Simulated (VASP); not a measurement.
# Electron bands of ZnAu

ZnAu in the cubic space group Pm3̄m; a = 3.229 Å. The bands below were taken from a PBEsol calculation by VASP (12 × 12 × 12 k-points). Zero is the Fermi level.

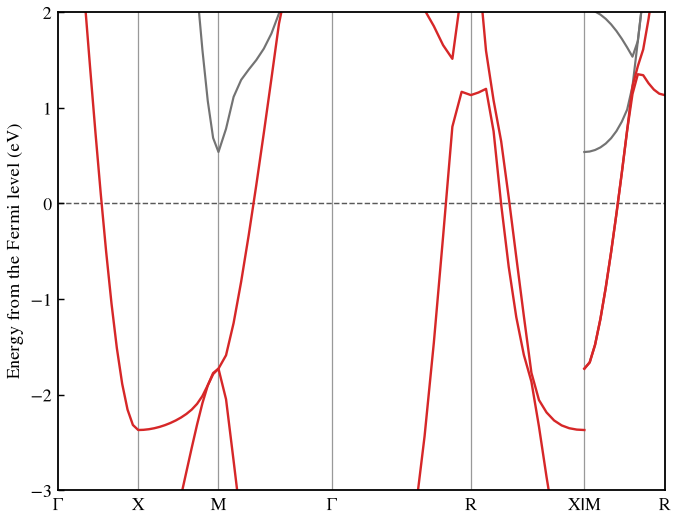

There is no gap: two bands pass through the Fermi level on the path. The lowest of them runs from −4.17 eV between Γ and R (about 40 % of the way from Γ) to 1.35 eV between R and M (about 33 % of the way from R). Another, higher up, runs from −2.37 eV at X to 4.82 eV at Γ. No spin–orbit coupling is included, which for Au changes the bands noticeably.

The run (VASP, SCF and bands, PBEsol, ZnAu, 2 atoms, k-mesh 12×12×12, cutoff 400 eV) took 12 s on 2 MPI ranks of Intel Xeon Platinum 8488C (Sapphire Rapids), shared host.
